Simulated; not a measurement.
# Na2Cl (charge +4): single-point calculation

- system: Na2Cl (3 atoms in the cell, total charge +4)
- method: DFT, r2SCAN, plane waves, PAW, no spin polarisation

The structure derives from a Materials Project entry. Some settings of this run were made unusual or wrong on purpose.

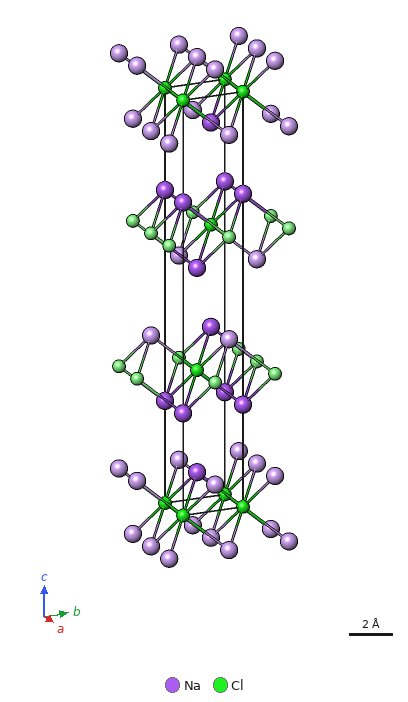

Figure 1. The structure (ball-and-stick view of the cell 3 times as large as that of the calculation, set on its symmetry axes, seen slightly off an axis; neighbours outside the cell are drawn fainter). Near neighbours in the crystal (not all of them lie inside the picture): Na has 3 Cl at 2.80 Å; Cl has 6 Na at 2.80 Å.

Input file:
```yaml
crystal:
  lattice:
    - [1.9123148476, 1.104075492, 6.5612086664]
    - [-1.9123148476, 1.104075492, 6.5612086664]
    - [0.0, -2.2081509841, 6.5612086664]
  atoms:
    - { symbol: Na, position: [0.7539326548, 0.7539326548, 0.7539326548] }
    - { symbol: Na, position: [0.2460673452, 0.2460673452, 0.2460673452] }
    - { symbol: Cl, position: [0.0, 0.0, 0.0] }
basis:
  ecutwfc: 500
kpoints:
  mp_grid: { grid: [12, 12, 12] }
hamiltonian:
  xc: r2scan
scf:
  occupations: { method: gaussian, width: 0.1 }
  max_iter: 100
output:
  forces: true
  eigenvalues: true
  stress: true
total_charge: 4
```

Machine: 1 thread of Arm Neoverse N1, 24 GiB of memory available, shared host.

Run as:
```bash
dft run input.yaml --threads 1 --pin off --max-ram 2560MiB --backend cpu --events-out ev --progress --plain --runs-dir out
```

What the program printed:
```
basis.fft_grid_basis auto: the FFT boxes are laid along the combinations [[1, 0, -1], [0, 1, -1], [0, 0, 1]] of the cell's own vectors, 3.825, 3.825 and 6.923 Å long. The dense box has 30×30×54 points. Along the cell's own vectors, as sized, it would have 54×54×54, 3.24 times as many. Of the 12 symmetry operations that the crystal satisfies within crystal.symmetry.tolerance (time reversal apart; of a slab, those that keep its plane) the dense box along the cell's own vectors carries 12, and the one as laid loses 8 of those. basis.fft_grid_basis: typed keeps the cell's own vectors: state it where this run's energies or levels are differenced outside the engine with another run's, or held beside a run that keeps those vectors.
Engine: dft, aarch64-unknown-linux-gnu
Pseudopotentials: kind: paw
Pseudopotential: Na, paw, valence charge 9, recommended cutoff 500 eV (meta_gga), Na.paw
Pseudopotential: Cl, paw, valence charge 7, recommended cutoff 500 eV (meta_gga), Cl.paw
Functional definition: r2SCAN
  parameter k0 = 0.174
  parameter k1 = 0.065
  parameter a1 = 4.9479
  exchange = r2scan_x(k0 = k0, k1 = k1, a1 = a1)
  correlation = r2scan_c
Crystal: 3 atoms, lattice volume = 83.118 Å³
Basis set: ecut = 500 eV, 2081 PW (Γ), FFT grids on a1−a3, a2−a3, a3, exchange–correlation on 120×120×216 points (64 copies of the dense FFT grid, shifted against one another)
Bands: 15, of which v1, the nominal top of the filled ones, is band 11 counted from 1 (10 counted from 0)
Symmetry: 12 space group operations
Space group: R-3m (ITA 166), of the structure as read, at distance tolerance 4.4e-5 Å
k-points: 189 of 1728
Non-local potential: Na, projectors of the file, l = 0: 3, l = 1: 2, l = 2: 1
Non-local potential: Cl, projectors of the file, l = 0: 2, l = 1: 2, l = 2: 2
PAW form: soft (Blöchl's): semilocal exchange-correlation on the pseudo side does not see the compensation charge
PAW frozen core: Na, regenerated for the run's functional (the file was generated under x = pbe(κ = 0.804, μ = 0.2195149727645171), c = pbe(β = 0.06672455060314922))
PAW frozen core: Cl, regenerated for the run's functional (the file was generated under x = pbe(κ = 0.804, μ = 0.2195149727645171), c = pbe(β = 0.06672455060314922))
PAW one-centre angular grid: Na, 302 points (default); XC on 339 of its mesh's 2595 points in the sphere
PAW one-centre angular grid: Cl, 302 points (default); XC on 160 Gauss nodes
Initial density: superposition of atomic densities (neutral atoms scaled as one to the charged cell's electrons: chi_scale 0, normalization atom), corrected by the library's trained network
Initial wavefunctions: pseudopotential atomic-orbital guess
Functional: x = r2scan, c = r2scan; τ floored in thin density (d = 2e-4 eV/Å³)
SCF iter   1: F=—  HF=-4078.608797 eV  |F-HF|=—  |Δ(HF+E_count)|=         —  Δρ=2.93e-1  dr2=5.53e1  dr2_τ=4.23e-1  ethr=1.77e-3  ⟨swp⟩=6.4  Hψ=16985  notcnv=0
preconditioner: auto → Kerker (q_TF=auto, 2.169 Å⁻¹)  [metal: Δε(μ)=0.021 eV  Ē_g=8.070 eV  σ=0.100 eV  W_gap=0.12  n_scr=16 (ndim 8)  ℏωp=7.1 eV  f_vac=0.002  D(μ)=9.01/eV (n_scr^D=128)]
SCF iter   2: F=—  HF=-4062.111696 eV  |F-HF|=—  |Δ(HF+E_count)|=    1.65e1  Δρ=1.44e-1  dr2=2.05e1  dr2_τ=3.24e-1  ethr=1.77e-3  ⟨swp⟩=4.0  Hψ=10204  notcnv=0
SCF iter   3: F=—  HF=-4053.876269 eV  |F-HF|=—  |Δ(HF+E_count)|=    8.24e0  Δρ=4.00e-2  dr2=2.66e0  dr2_τ=3.01e0  ethr=1.77e-3  ⟨swp⟩=6.5  Hψ=11250  notcnv=0  defer=2
SCF iter   4: F=—  HF=-4053.461270 eV  |F-HF|=—  |Δ(HF+E_count)|=   4.15e-1  Δρ=3.50e-2  dr2=9.42e-1  dr2_τ=2.78e-1  ethr=1.77e-3  ⟨swp⟩=6.5  Hψ=8301  notcnv=0  defer=19
SCF iter   5: F=—  HF=-4053.589459 eV  |F-HF|=—  |Δ(HF+E_count)|=   1.28e-1  Δρ=2.63e-2  dr2=4.40e-1  dr2_τ=1.68e0  ethr=1.77e-3  ⟨swp⟩=3.5  Hψ=5256  notcnv=0  defer=12
SCF iter   6: F=—  HF=-4053.535234 eV  |F-HF|=—  |Δ(HF+E_count)|=   5.42e-2  Δρ=9.55e-3  dr2=1.46e-1  dr2_τ=2.74e-2  ethr=1.77e-3  ⟨swp⟩=3.9  Hψ=4373  notcnv=0  defer=9
SCF iter   7: F=—  HF=-4053.523569 eV  |F-HF|=—  |Δ(HF+E_count)|=   1.17e-2  Δρ=7.07e-3  dr2=4.14e-2  dr2_τ=5.72e-3  ethr=6.97e-4  ⟨swp⟩=4.7  Hψ=5632  notcnv=0  defer=8
SCF iter   8: F=—  HF=-4053.512457 eV  |F-HF|=—  |Δ(HF+E_count)|=   1.11e-2  Δρ=7.83e-4  dr2=9.87e-4  dr2_τ=1.46e-4  ethr=1.97e-4  ⟨swp⟩=3.5  Hψ=5634  notcnv=0  defer=7
SCF iter   9: F=—  HF=-4053.513007 eV  |F-HF|=—  |Δ(HF+E_count)|=   5.50e-4  Δρ=2.74e-4  dr2=6.33e-5  dr2_τ=7.11e-6  ethr=4.70e-6  ⟨swp⟩=2.3  Hψ=4998  notcnv=0  defer=6
SCF iter  10: F=—  HF=-4053.513180 eV  |F-HF|=—  |Δ(HF+E_count)|=   1.74e-4  Δρ=4.87e-5  dr2=3.42e-6  dr2_τ=2.37e-7  ethr=3.01e-7  ⟨swp⟩=2.3  Hψ=4925  notcnv=0  defer=7
SCF iter  11: F=—  HF=-4053.513256 eV  |F-HF|=—  |Δ(HF+E_count)|=   7.57e-5  Δρ=1.06e-5  dr2=1.17e-7  dr2_τ=1.01e-8  ethr=1.63e-8  ⟨swp⟩=2.1  Hψ=4761  notcnv=0  defer=6
SCF iter  12: F=-4053.513260 eV  HF=-4053.513260 eV  |F-HF|=4.69e-7  |Δ(HF+E_count)|=   3.79e-6  Δρ=1.97e-6  dr2=4.06e-9  dr2_τ=3.56e-10  ethr=4.76e-10  ⟨swp⟩=10.0  Hψ=20788  notcnv=0
SCF 1 converged in 12 iterations: F = -4053.513260 eV  dr2 = 4.06e-9
  greatest PAW one-centre occupation: 1.000 electrons in one spin orbital (limit 2), on the Na atom at site 1 (counted from 0), in its partial waves of l = 0
```

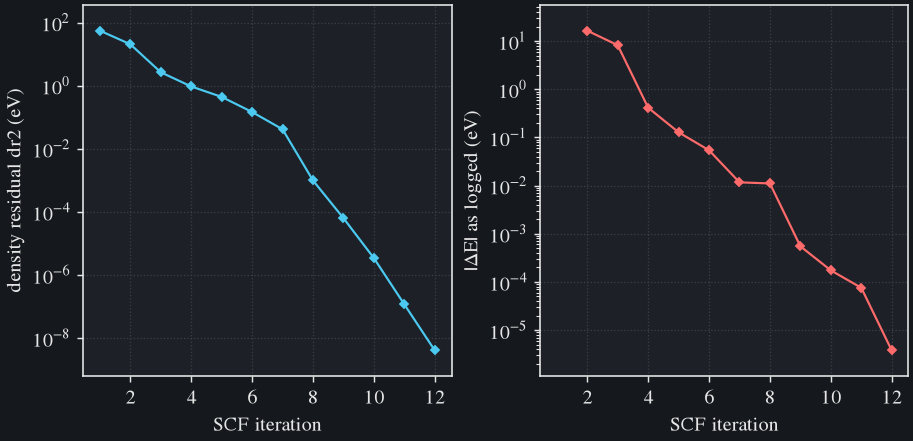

Figure 2. Convergence of the self-consistent field: density residual dr2 and size of the energy change against the SCF iteration. The residual falls at every step.

```
SCF converged after 12 iterations
Free energy (F): -4053.513260 eV
Harris-Foulkes:  -4053.513260 eV  (|F-HF|=4.69e-7)
Internal energy: -4053.433798 eV  (E = F + TS)
E sigma→0 (E₀):  -4053.473529 eV
Entropy (-TS):   -0.079462 eV (-26.487 meV/atom)
Fermi energy:    -10.994713 eV
--- Per-component energies (eV) ---
  E_band       = -521.208554
  E_kinetic    = 360.585565
  E_local      = -3049.734305  (includes V_loc(G=0)·N_el)
  E_nonlocal   = 254.808761
  E_hartree    = 1096.603623
  E_xc         = -141.816009
  E_vxc        = -197.015802  (∫ρ·V_xc dr)
  E_paw        = -1199.301428  (= ΣΔE_a)
  E_vpaw       = -99.994949  (= ΣTr[D̂ρ^β])
  E_aug_tail   = 0.000035  (compensation charges beyond the density's cutoff)
  E_vtau       = 16.935290  (kinetic-family band-sum trace: ∫τ·v_τ [+ j·A + Jᵃ·Aᵃ] dr)
  E_ewald      = -1374.391098
  E_core_change = -0.188941  (= ΣΔE_core)
  E_smearing   = -0.079462  (= −TS)
  E_closure    = 0.000000  (closes the sum)
  E_deformation_potential = 32.863006  (in the stress; not in F)
  Σ components = -4053.513260   (vs F -4053.513260, Δ=0.00e0)
--- Forces (eV/Å), atoms counted from 1 ---
  atom   1  Na     0.00000000    -0.00000000     4.59491292
  atom   2  Na    -0.00000000     0.00000000    -4.59491292
  atom   3  Cl    -0.00000000     0.00000000    -0.00000000
  max |Σ_I F_I| component: 8.88e-16 eV/Å
--- Stress (GPa, compression-positive) ---
       21.855279      -0.000000       0.000000
       -0.000000      21.855279       0.000000
        0.000000       0.000000       4.085386
  P = ⅓ Tr σ = 15.9320 GPa (159.320 kbar)
--- Band table (eV; the first three rows and the last of 189) ---
  k-point 0: bands = ["-49.5654", "-49.5646", "-24.8631", "-19.9887", "-19.9887", "-19.9885", "-19.9885", "-19.9773", "-19.9574", "-11.0190", "-10.7992", "-10.7992", "3.5797", "6.2706", "6.2706"]
  k-point 1: bands = ["-49.5654", "-49.5646", "-24.8560", "-19.9913", "-19.9897", "-19.9893", "-19.9883", "-19.9770", "-19.9577", "-11.0126", "-10.8451", "-10.8093", "3.7380", "6.1635", "6.3904"]
  k-point 2: bands = ["-49.5652", "-49.5645", "-24.8365", "-19.9965", "-19.9920", "-19.9916", "-19.9887", "-19.9766", "-19.9592", "-10.9950", "-10.9684", "-10.8367", "4.1567", "5.9472", "6.7361"]
  k-point 188: bands = ["-49.5651", "-49.5649", "-24.8631", "-19.9895", "-19.9895", "-19.9877", "-19.9877", "-19.9835", "-19.9511", "-11.0198", "-10.7992", "-10.7992", "3.6069", "6.2704", "6.2704"]
```

Outcome:

```csv
quantity,value
outcome,converged
space group (tolerance 0.01 Å),R-3m (166)
electrons treated,21
free energy,−4053.5133 eV
Fermi energy,−10.995 eV
gap on the k-point mesh,none (metallic)
pressure,15.93 GPa
largest force (length of the vector),4.595 eV/Å
wall time,79 s
peak memory,0.71 GiB
```

Diagnosis:

The input was spoiled on purpose: a charge that the system can't hold (`total_charge`). The cell cannot bind or give up so many electrons; the background charge dominates. The run converged all the same; its numbers are those of the faulty input and shouldn't be used.
